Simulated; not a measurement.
# Band gap of SnS2 (P6_3mc) from density functionals to GW

Wanted: a ladder of band gaps for SnS2 (P6_3mc), from density functionals to G0W0.

Program: an electronic-structure code. Level of theory: density functionals, hybrids and G0W0, plane waves, PAW. Results are calculated unless marked as measured.

## (1) The structure

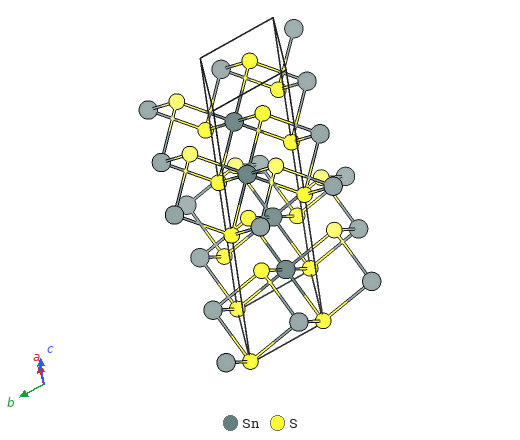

Start, viewed from a free direction; tin teal, sulfur yellow. 2×1×1 cells are drawn. Some periodic images of atoms are drawn too.

The cell and positions are those that the Materials Project relaxed with its own functionals (PBE, PBE+U or r2SCAN), kept fixed. This is not the form that SnS2 usually takes at ambient conditions.

The logs state that the PAW files were generated under PBE.

## (2) LDA on the 12×12×2 mesh

Levels along a band path and on the mesh show where this functional puts the band edges.

This step: DFT, LDA, plane waves, PAW; PAW set soft_1.

input.yaml

```yaml
crystal:
  lattice:
    - [3.6758468805, 0.0, 0.0]
    - [-1.8379234402, 3.1833767789, 0.0]
    - [0.0, 0.0, 12.33894862]
  atoms:
    - { symbol: Sn, position: [0.33333333, 0.66666667, 0.62501007] }
    - { symbol: Sn, position: [0.66666667, 0.33333333, 0.12501007] }
    - { symbol: S, position: [0.66666667, 0.33333333, 0.74340412] }
    - { symbol: S, position: [0.33333333, 0.66666667, 0.24340412] }
    - { symbol: S, position: [0.0, 0.0, 0.00658781] }
    - { symbol: S, position: [0.0, 0.0, 0.50658781] }
kpoints:
  mp_grid: { grid: [12, 12, 2] }
  band_path:
    path:
      - [[0.0, 0.0, 0.0], [0.5, 0.0, 0.0], [0.33333333, 0.33333333, 0.0], [0.0, 0.0, 0.0], [0.0, 0.0, 0.5], [0.5, 0.0, 0.5], [0.33333333, 0.33333333, 0.5], [0.0, 0.0, 0.5]]
      - [[0.5, 0.0, 0.5], [0.5, 0.0, 0.0]]
      - [[0.33333333, 0.33333333, 0.5], [0.33333333, 0.33333333, 0.0]]
    npoints: 10
hamiltonian:
  xc: lda
  pseudopotentials: { kind: paw, paw: { folder: soft_1 }, xc_functional: pbe }
scf:
  occupations: { method: fermi_dirac, width: 0.02 }
  n_extra_bands: 6
output:
  eigenvalues: true
  write_density: true
  write_potential: true
  elf: true
  volumetric_format: npy
```

Started as:

```sh
> dft run input.yaml --threads 4 --pin off --max-ram 138240MiB --backend cuda --events-out ev --progress --plain --runs-dir out --devices 1 --max-vram 26GiB
```

Numbers of over 12 decimals in the logs are rounded to 6 here.

What it wrote:

```text
scf.n_extra_bands = 6 over 26 filled bands (N_el = 52.0): the run solves 32 bands
GPUs: using 1 of 1 available (devices: 1).
Engine: dft, x86_64-unknown-linux-gnu
Pseudopotentials: kind: paw
Pseudopotential: Sn, paw, valence charge 14, recommended cutoff 420 eV (normal), soft_1/Sn.paw
Pseudopotential: S, paw, valence charge 6, recommended cutoff 420 eV (normal), soft_1/S.paw
Functional definition: SPW92
  exchange = slater_x
  correlation = pw_c
device memory: the entry about to start is reckoned to put 3.1 GiB on a device that reports 46.6 GiB free (of which the cap on the GPU budget leaves the run 26.0 GiB)
GPU FFT provider: cuFFT
GPU libraries: cuBLAS 13.8.2, cuFFT 12.4.0, cuSOLVER 12.3.4
Crystal: 6 atoms, lattice volume = 144.386 Å³
Basis set: ecut = 420 eV, 2837 PW (Γ)
Bands: 32, of which v1, the nominal top of the filled ones, is band 26 counted from 1 (25 counted from 0)
Symmetry: 12 space group operations
Space group: P63mc (ITA 186), of the structure as read, at distance tolerance 5.2e-5 Å
k-points: 38 of 288
Non-local potential: Sn, projectors of the file, l = 0: 2, l = 1: 2, l = 2: 2, l = 3: 1
Non-local potential: S, projectors of the file, l = 0: 2, l = 1: 2, l = 2: 1
PAW form: soft (Blöchl's): semilocal exchange-correlation on the pseudo side does not see the compensation charge
PAW frozen core: Sn, regenerated for the run's functional, and the local potential with it (the file was generated under x = pbe(κ = 0.804, μ = 0.219515), c = pbe(β = 0.066725))
PAW frozen core: S, regenerated for the run's functional, and the local potential with it (the file was generated under x = pbe(κ = 0.804, μ = 0.219515), c = pbe(β = 0.066725))
PAW one-centre angular grid: Sn, 590 points (default); XC on 64 Gauss nodes
PAW one-centre angular grid: S, 110 points (default); XC on 64 Gauss nodes
Initial density: superposition of atomic densities (chi_scale 0.1, normalization cell, long waves kept (reshape's long-wave potential 0.10 eV rms))
Initial wavefunctions: pseudopotential atomic-orbital guess
GPU buffer pool allocated for 56250 grid points (all kernels)
GPU transforms: local potential and band sums: pruned to the plane-wave sphere, on 25×25×90
Functional: x = slater, c = lda
SCF iter   1: F=—  HF=-15240.146940 eV  |F-HF|=—  |Δ(HF+E_count)|=         —  Δρ=2.88e-2  dr2=1.63e0  ethr=3.10e-3  ⟨swp⟩=8.6  Hψ=6398  notcnv=0
preconditioner: auto → Resta (q_TF=auto, 2.301 Å⁻¹)  ε∞=3.1  [insulator: Δε(μ)=1.400 eV  Ē_g=15.509 eV  σ=0.020 eV  W_gap=1.00  n_scr=38 (ndim 8)  ℏωp=22.3 eV  f_vac=0.025  D(μ)=0.00/eV (n_scr^D=0)  ε∞_Penn≈3.1]
SCF iter   2: F=—  HF=-15239.708858 eV  |F-HF|=—  |Δ(HF+E_count)|=   4.38e-1  Δρ=1.46e-2  dr2=3.23e-1  ethr=3.10e-3  ⟨swp⟩=2.6  Hψ=1731  notcnv=0  defer=76
SCF iter   3: F=—  HF=-15239.636729 eV  |F-HF|=—  |Δ(HF+E_count)|=   7.21e-2  Δρ=3.03e-3  dr2=1.25e-2  ethr=6.21e-4  ⟨swp⟩=3.0  Hψ=1873  notcnv=0  defer=76
SCF iter   4: F=—  HF=-15239.636073 eV  |F-HF|=—  |Δ(HF+E_count)|=   6.56e-4  Δρ=1.10e-3  dr2=3.14e-3  ethr=2.41e-5  ⟨swp⟩=3.3  Hψ=2678  notcnv=0  defer=76
SCF iter   5: F=—  HF=-15239.634855 eV  |F-HF|=—  |Δ(HF+E_count)|=   1.22e-3  Δρ=3.83e-4  dr2=5.00e-4  ethr=6.03e-6  ⟨swp⟩=2.3  Hψ=2131  notcnv=0  defer=76
SCF iter   6: F=—  HF=-15239.634788 eV  |F-HF|=—  |Δ(HF+E_count)|=   6.70e-5  Δρ=2.45e-4  dr2=2.09e-4  ethr=9.62e-7  ⟨swp⟩=3.2  Hψ=2138  notcnv=0  defer=76
SCF iter   7: F=—  HF=-15239.634760 eV  |F-HF|=—  |Δ(HF+E_count)|=   2.77e-5  Δρ=1.26e-4  dr2=5.03e-5  ethr=4.03e-7  ⟨swp⟩=2.1  Hψ=1384  notcnv=0  defer=76
SCF iter   8: F=—  HF=-15239.634790 eV  |F-HF|=—  |Δ(HF+E_count)|=   2.92e-5  Δρ=2.09e-5  dr2=1.35e-6  ethr=9.68e-8  ⟨swp⟩=2.0  Hψ=1651  notcnv=0  defer=76
SCF iter   9: F=-15239.634789 eV  HF=-15239.634789 eV  |F-HF|=4.01e-8  |Δ(HF+E_count)|=   3.27e-7  Δρ=3.20e-6  dr2=5.04e-8  ethr=1.92e-10  ⟨swp⟩=10.3  Hψ=5115  notcnv=0
SCF 1 converged in 9 iterations: F = -15239.634789 eV  dr2 = 5.04e-8
[...]
device memory: the entry about to start is reckoned to put 4.7 GiB on a device that reports 46.8 GiB free (of which the cap on the GPU budget leaves the run 26.0 GiB)
NSCF: frozen V_eff on 93 k-points, pencils in batches of 32, up to order 144
SCF converged after 9 iterations
Free energy (F): -15239.634789 eV
Harris-Foulkes:  -15239.634789 eV  (|F-HF|=4.01e-8)
Internal energy: -15239.634789 eV  (E = F + TS)
E sigma→0 (E₀):  -15239.634789 eV
Fermi energy:    6.033849 eV
--- Per-component energies (eV) ---
  E_band       = -286.979615
  E_kinetic    = 760.898124
  E_local      = -3855.833756  (includes V_loc(G=0)·N_el)
  E_nonlocal   = 442.182668
  E_hartree    = 1777.530163
  E_xc         = -600.120484
  E_vxc        = -490.996348  (∫ρ·V_xc dr)
  E_paw        = -10762.741368  (= ΣΔE_a)
  E_vpaw       = -698.301045  (= ΣTr[D̂ρ^β])
  E_aug_tail   = 0.000556  (compensation charges beyond the density's cutoff)
  E_ewald      = -3003.013266
  E_core_change = 1.462573  (= ΣΔE_core)
  E_smearing   = -0.000000  (= −TS)
  E_closure    = 0.000000  (closes the sum)
  Σ components = -15239.634789   (vs F -15239.634789, Δ=0.00e0)
--- Band table (eV; the first three rows and the last of 38) ---
  k-point 0: bands = [... 22 lower, 5.1869, 5.2620, 5.2620, 5.3460, 7.1614, 8.1812, 8.9061, 8.9873, ... 2 higher]
  k-point 1: bands = [... 22 lower, 5.2272, 5.2272, 5.2272, 5.2272, 7.7694, 7.7694, 8.9459, 8.9459, ... 2 higher]
  k-point 2: bands = [... 22 lower, 4.9476, 5.2549, 5.3450, 5.3504, 7.6276, 8.3052, 9.3246, 9.3955, ... 2 higher]
  k-point 37: bands = [... 22 lower, 4.7209, 4.7209, 4.7226, 4.7226, 7.9292, 7.9292, 11.4093, 11.4093, ... 2 higher]
```

Wall time 4.4 s (1 × NVIDIA H100 80GB HBM3 (shared by 3 runs) with 4 threads of AMD EPYC 7R13 (Zen 3), shared host); peak memory 0.96 GiB.

This step gave:

```
filled bands         : 26
gap                  : 1.214 eV
valence top at       : k = (0.133, 0.133, 0.000)
conduction bottom at : M
least direct gap     : 1.438 eV
```

Over mesh and path the gap is 1.214 eV, from k = (0.133, 0.133, 0.000) to k = (0.500, 0.000, 0.000). The least direct gap found is 1.438 eV, at k = (0.500, 0.000, 0.000). On the 12×12×2 mesh alone the same run gives 1.229 eV, so that mesh misses an edge of LDA: 1.229 − 1.214 = +0.015 eV.

## (3) LDA+SOC on the 12×12×2 mesh

This run has two-component orbitals with spin-orbit coupling.

This step: DFT, LDA with spin-orbit coupling, plane waves, PAW; PAW set soft_1.

input.yaml, the sections that differ from step 2:

```yaml
kpoints:
  mp_grid: { grid: [12, 12, 2] }
  band_path:
    path:
      - [0.0, 0.0, 0.0]
      - [0.5, 0.0, 0.0]
      - [0.33333333, 0.33333333, 0.0]
      - [0.0, 0.0, 0.5]
      - [0.5, 0.0, 0.5]
      - [0.33333333, 0.33333333, 0.5]
      - [0.133333332, 0.133333332, 0.0]
    npoints: 1
hamiltonian:
  xc: lda
  pseudopotentials: { kind: paw_fr, paw: { folder: soft_1 }, xc_functional: pbe }
scf:
  occupations: { method: fermi_dirac, width: 0.02 }
  n_extra_bands: 12
magnetization:
  noncollinear: true
  spin_orbit: true
# crystal, output: as in step 2
```

What it wrote:

```text
[...]
GPUs: using 1 of 1 available (devices: 1).
[...]
non-collinear run that drives no moment, with spin-orbit: no starting moment large enough to seed its density (crystal.atoms[].spin), no starting occupations that ask for one, no magnetisation constraint and no magnetic field, so the semilocal B_xc is pinned to zero
[...]
GPU FFT provider: cuFFT
GPU libraries: cuBLAS 13.8.2, cuFFT 12.4.0, cuSOLVER 12.3.4
Crystal: 6 atoms, lattice volume = 144.386 Å³
Basis set: ecut = 420 eV, 2837 PW (Γ)
Bands: 64, of which v1, the nominal top of the filled ones, is band 52 counted from 1 (51 counted from 0)
Symmetry: 12 space group operations + 12 with time reversal
[...]
k-points: 38 of 288
Projection manifold: j_resolved (fully-relativistic pseudo-atomic orbitals)
[...]
GPU buffer pool allocated for 56250 grid points (all kernels)
[...]
site 0: m = (+0.0000, +0.0000, +0.0000) μB, |m| = 0.0000 μB  (R = 1.06 Å)
  site 1: m = (+0.0000, +0.0000, +0.0000) μB, |m| = 0.0000 μB  (R = 1.06 Å)
  site 2: m = (+0.0000, +0.0000, +0.0000) μB, |m| = 0.0000 μB  (R = 1.06 Å)
  site 3: m = (+0.0000, +0.0000, +0.0000) μB, |m| = 0.0000 μB  (R = 1.06 Å)
  site 4: m = (+0.0000, +0.0000, +0.0000) μB, |m| = 0.0000 μB  (R = 1.06 Å)
  site 5: m = (+0.0000, +0.0000, +0.0000) μB, |m| = 0.0000 μB  (R = 1.06 Å)
Free energy (F): -15243.749850 eV
[...]
Internal energy: -15243.749850 eV  (E = F + TS)
E sigma→0 (E₀):  -15243.749850 eV
Fermi energy:    6.036597 eV
[...]
--- Band table (eV; the first three rows and the last of 38) ---
  k-point 0: bands = [... 48 lower, 5.2840, 5.2840, 5.3538, 5.3538, 7.1645, 7.1645, 8.1846, 8.1846, ... 8 higher]
  k-point 1: bands = [... 48 lower, 5.2496, 5.2496, 5.2496, 5.2496, 7.7722, 7.7722, 7.7722, 7.7722, ... 8 higher]
  k-point 2: bands = [... 48 lower, 5.3259, 5.3261, 5.3702, 5.3711, 7.6299, 7.6306, 8.3054, 8.3077, ... 8 higher]
  k-point 37: bands = [... 48 lower, 4.7259, 4.7259, 4.7273, 4.7273, 7.9290, 7.9290, 7.9325, 7.9325, ... 8 higher]
[key lines of the parts left out:]
SCF converged after 9 iterations
Magnetization: |M| = 0.0000 μB,  M = (+0.0000, +0.0000, +0.0000) μB
```

Wall time 8.5 s (1 × NVIDIA H100 80GB HBM3 (shared by 3 runs) with 4 threads); peak memory 1.1 GiB.

This step gave:

```
gap                  : 1.217 eV
valence top at       : k = (0.133, 0.133, 0.000)
conduction bottom at : M
least direct gap     : 1.437 eV
```

Over mesh and listed points the gap is 1.217 eV, from k = (0.133, 0.133, 0.000) to k = (0.500, 0.000, 0.000). The least direct gap found is 1.437 eV, at k = (0.500, 0.000, 0.000). On the 12×12×2 mesh alone the same run gives 1.228 eV, so that mesh misses an edge of LDA+SOC: 1.228 − 1.217 = +0.011 eV. LDA+SOC against LDA: 1.217 − 1.214 = +0.003 eV, with the same mesh, set of files (read in its fully relativistic form for the spin-orbit run) and cutoff, and both edges at the same k points. The spin-orbit run sees mesh and listed points alone, so its gap is an upper bound: the coupling can move an edge off these points, the more so as this crystal has no centre of inversion, and the change over the zone, its sign included where it is small, is not known.

## (4) HSE06 on the 6×6×2 mesh

HSE06 mixes in a quarter of exact exchange at short range.

This step: DFT, HSE06, plane waves, PAW; PAW set soft_1.

Changes to input.yaml since step 3:

```diff
@@ -13,3 +13,3 @@
 kpoints:
-  mp_grid: { grid: [12, 12, 2] }
+  mp_grid: { grid: [6, 6, 2] }
   band_path:
@@ -25,15 +25,8 @@
 hamiltonian:
-  xc: lda
-  pseudopotentials: { kind: paw_fr, paw: { folder: soft_1 }, xc_functional: pbe }
+  xc: hse06
+  pseudopotentials: { kind: paw, paw: { folder: soft_1 } }
 scf:
-  occupations: { method: fermi_dirac, width: 0.02 }
-  n_extra_bands: 12
-magnetization:
-  noncollinear: true
-  spin_orbit: true
+  occupations: { method: fixed }
+  n_extra_bands: 6
 output:
   eigenvalues: true
-  write_density: true
-  write_potential: true
-  elf: true
-  volumetric_format: npy
```

What it wrote:

```text
[...]
GPUs: using 1 of 1 available (devices: 1).
[...]
davidson cushion auto → on  (no smearing: the cushion is to keep the highest requested band from converging to the state above it; pin scf.eigensolver.cushion to override)
[...]
GPU FFT provider: cuFFT
GPU libraries: cuBLAS 13.8.2, cuFFT 12.4.0, cuSOLVER 12.3.4
Crystal: 6 atoms, lattice volume = 144.386 Å³
Basis set: ecut = 420 eV, 2837 PW (Γ)
[...]
Fermi energy:    5.024672 eV
[...]
--- Band table (eV; the first three rows and the last of 14) ---
  k-point 0: bands = [... 22 lower, 4.8043, 4.8834, 4.8834, 4.8929, 7.9428, 8.9348, 9.6697, 9.7608, ... 2 higher]
  k-point 1: bands = [... 22 lower, 4.8468, 4.8468, 4.8468, 4.8468, 8.5047, 8.5047, 9.7142, 9.7142, ... 2 higher]
  k-point 2: bands = [... 22 lower, 3.9239, 4.8952, 4.8990, 5.0247, 8.8345, 8.9520, 10.5426, 10.8451, ... 2 higher]
  k-point 13: bands = [... 22 lower, 4.2763, 4.2763, 4.2764, 4.2764, 8.6556, 8.6556, 12.3244, 12.3244, ... 2 higher]
[key lines of the parts left out:]
Free energy (F): -15669.509097 eV
```

Elapsed: 25 s, on 1 × NVIDIA H100 80GB HBM3 (shared by 3 runs) with 4 threads; peak memory 1.2 GiB.

Numbers from this step:

| Property | Result |
| --- | --- |
| gap | 2.244 eV |
| valence top at | k = (0.000, 0.167, 0.000) |
| conduction bottom at | M |
| least direct gap | 2.466 eV |
| exact-exchange fraction | 0.25 |

Over mesh and listed points the gap is 2.244 eV, from k = (0.000, 0.167, 0.000) to k = (0.500, 0.000, 0.000). The least direct gap found is 2.466 eV, at k = (0.500, 0.000, 0.000). HSE06 against LDA: 2.244 − 1.214 = +1.030 eV. The runs also differ in mesh (12×12×2 and 6×6×2), and the valence top lies at another k point, so how much of this comes from the functional alone is not known.

## (5) PBE0 on the 6×6×2 mesh

PBE0 mixes in a quarter of exact exchange at all distances.

This step: DFT, PBE0, plane waves, PAW; PAW set soft_1.

Changes to input.yaml since step 4:

```diff
@@ -25,3 +25,3 @@
 hamiltonian:
-  xc: hse06
+  xc: pbe0
   pseudopotentials: { kind: paw, paw: { folder: soft_1 } }
```

What it wrote:

```text
[...]
GPUs: using 1 of 1 available (devices: 1).
[...]
GPU FFT provider: cuFFT
GPU libraries: cuBLAS 13.8.2, cuFFT 12.4.0, cuSOLVER 12.3.4
Crystal: 6 atoms, lattice volume = 144.386 Å³
Basis set: ecut = 420 eV, 2837 PW (Γ)
Bands: 32, of which v1, the nominal top of the filled ones, is band 26 counted from 1 (25 counted from 0)
Symmetry: 12 space group operations
[...]
k-points: 14 of 72
[...]
Fermi energy:    4.664641 eV
[...]
--- Band table (eV; the first three rows and the last of 14) ---
  k-point 0: bands = [... 22 lower, 4.4438, 4.5188, 4.5243, 4.5243, 8.2472, 9.2705, 10.0029, 10.0943, ... 2 higher]
  k-point 1: bands = [... 22 lower, 4.4871, 4.4871, 4.4871, 4.4871, 8.8248, 8.8248, 10.0477, 10.0477, ... 2 higher]
  k-point 2: bands = [... 22 lower, 3.5424, 4.5235, 4.5317, 4.6646, 9.1763, 9.2985, 10.8838, 11.1962, ... 2 higher]
  k-point 13: bands = [... 22 lower, 3.8919, 3.8919, 3.8924, 3.8924, 9.0164, 9.0164, 12.6933, 12.6933, ... 2 higher]
[key lines of the parts left out:]
Free energy (F): -15668.785277 eV
```

The job ended after 21 s (1 × NVIDIA H100 80GB HBM3 (shared by 3 runs) with 4 threads; peak memory 1.2 GiB; 33 s of CPU time).

This step gave:

```yaml
gap: 2.935 eV
valence_top_at: k = (0.000, 0.167, 0.000)
conduction_bottom_at: M
least_direct_gap: 3.164 eV
exact_exchange_fraction: 0.25
```

Over mesh and listed points the gap is 2.935 eV, from k = (0.000, 0.167, 0.000) to k = (0.500, 0.000, 0.000). The least direct gap found is 3.164 eV, at k = (0.500, 0.000, 0.000). PBE0 against HSE06: 2.935 − 2.244 = +0.691 eV, with the same mesh, files and cutoff, and both edges at the same k points.

## (6) G0W0@LDA, 6×6×2 mesh, 1069 empty bands, screening to 220 eV, PAW set soft_1 files

G0W0 replaces the xc potential by a self-energy built once from the orbitals of the start. Levels are corrected in the window of bands that the input names, at points of the mesh.

This step: G0W0 on LDA, plane waves, PAW; PAW set soft_1.

input.yaml

```yaml
crystal:
  lattice:
    - [3.6758468805, 0.0, 0.0]
    - [-1.8379234402, 3.1833767789, 0.0]
    - [0.0, 0.0, 12.33894862]
  atoms:
    - { symbol: Sn, position: [0.33333333, 0.66666667, 0.62501007] }
    - { symbol: Sn, position: [0.66666667, 0.33333333, 0.12501007] }
    - { symbol: S, position: [0.66666667, 0.33333333, 0.74340412] }
    - { symbol: S, position: [0.33333333, 0.66666667, 0.24340412] }
    - { symbol: S, position: [0.0, 0.0, 0.00658781] }
    - { symbol: S, position: [0.0, 0.0, 0.50658781] }
kpoints:
  mp_grid: { grid: [6, 6, 2] }
hamiltonian:
  xc: lda
  pseudopotentials: { kind: paw, paw: { folder: soft_1 }, xc_functional: pbe }
scf:
  occupations: { method: fixed }
gw:
  n_empty_bands: 1069
  ecut_chi: 220.0
  qp_bands: [v2, c2]
  qp_kpoints: band_edges
  screening: { model: contour_deformation }
```

What it wrote:

```text
GPUs: using 1 of 1 available (devices: 1).
[...]
GPU FFT provider: cuFFT
GPU libraries: cuBLAS 13.8.2, cuFFT 12.4.0, cuSOLVER 12.3.4
Crystal: 6 atoms, lattice volume = 144.386 Å³
Basis set: ecut = 420 eV, 2837 PW (Γ)
Bands: 32, of which v1, the nominal top of the filled ones, is band 26 counted from 1 (25 counted from 0)
Symmetry: 12 space group operations
[...]
k-points: 14 of 72
[...]
1    28      7.7707   -12.1779    -3.7386   -16.2544  0.7664     8.1102     8.1086  root
[...]
12    25      4.6840   -17.5584     2.0888   -14.8396  0.7162     4.0398     4.0541  root
    12    26      5.0821   -18.1017     1.9380   -15.5176  0.7234     4.4248     4.4361  root
    12    27      8.0030   -11.3323    -4.0137   -15.7305  0.7473     8.3904     8.3875  root
    12    28      8.0030   -11.3323    -4.0137   -15.7305  0.7473     8.3904     8.3875  root
[key lines of the parts left out:]
SCF converged after 9 iterations
Free energy (F): -15239.621466 eV
Fermi energy:    5.398143 eV
```

Run time: 76 s. Hardware: 1 × NVIDIA H100 80GB HBM3 (shared by 3 runs) with 4 threads; peak memory 4.2 GiB.

This step gave:

| Property | Result |
| --- | --- |
| bands summed | 1095 |
| RPA ε∞ on this mesh (eigenvalues) | 5.082, 8.583, 8.583 |
| plane waves in the screening matrix | 1091 |
| G0W0 gap over the corrected points | 2.169 eV |
| k of the valence top | 0, 0.1667, 0 |
| k of the conduction bottom | 0, -0.5, 0 |
| starting gap on the mesh | 1.229 eV |
| Z at the valence top | 0.7315 |
| Z at the conduction bottom | 0.7700 |
| least direct G0W0 gap over the corrected points | 2.386 eV |

Over 13 of 14 irreducible mesh points the G0W0 gap is 2.169 eV, from k = (0.000, 0.167, 0.000) to k = (0.000, -0.500, 0.000). The LDA gap of this run on the mesh is 1.229 eV. Other states bound it: the two that bound the G0W0 gap lie 1.235 eV apart in LDA, so state for state the correction is 2.169 − 1.235 = +0.934 eV, while gap against gap it is 2.169 − 1.229 = +0.940 eV.

(Continued in part 2 of 2.)

[Paths, hosts, dates, memory and timing lines, banners, echoed tables and standing remarks are left out of the program output.]

[Logs are printed without paths, hosts, clocks, repeated set-up lines and the standing remarks that a program may print on its own settings, such as how far it seeks lower states.]

[Runs of the session that timed out or met a known fault of the program may be left out.]

[Cells called generated may have been cut or substituted from an entry of the Crystallography Open Database or the Materials Project.]

[Hosts, paths, dates, database ids (printed as entryN), source tags and the programs' standing remarks are cut or masked in the printed files.]

[Where an RPA ε∞ is given, it is that of the G0W0 mesh and is not shown converged in it. Names of k-points follow the symmetry that the program found, which can be lower than the space group named. Band edges on a path are those of the sampled points; other points can move an edge, and change direct to indirect where valleys lie close.]

[Hybrid gaps are those of their k-mesh and are not shown converged in it.]
